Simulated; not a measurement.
```
CELL_PARAMETERS angstrom
-1.21868 1.30353 2.32822
3.20801 0.57836 0.12274
-1.41097 1.48832 -2.56891
ATOMIC_POSITIONS crystal
Sn 0.00000 0.00000 0.00000
```

Space group P-1; computed pressure about 3 GPa in this cell.

These are results of DFT PBEsol, scalar-relativistic, plane waves, PAW, not measurements.

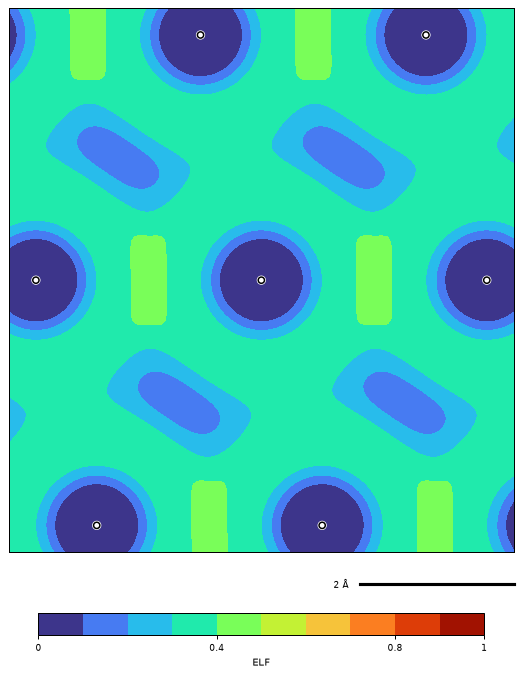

Sn. ELF on the (010) plane of the conventional cell. Circles mark the nuclei in the plane (Sn).

In a PAW calculation such maps are meaningful between the atoms, not at the nuclei.

Question: What does the map show?

Answer: Atoms in the plane: Sn.
Sn–Sn (2.93 Å): the ELF is about 0.45 at the midpoint.
Sn–Sn (3.29 Å): the ELF is about 0.35 at the midpoint.

Question: Does the calculation make it a metal, or give it a gap?

Answer: It is gapless in this calculation (a metal or semimetal).

Timing: the PBEsol single point behind this took 4.5 s (wall time) on 2 threads of AMD EPYC 9R45 (Zen 5), with a peak memory of 0.71 GiB. The host was shared, so the time is rough. The program was a development build.
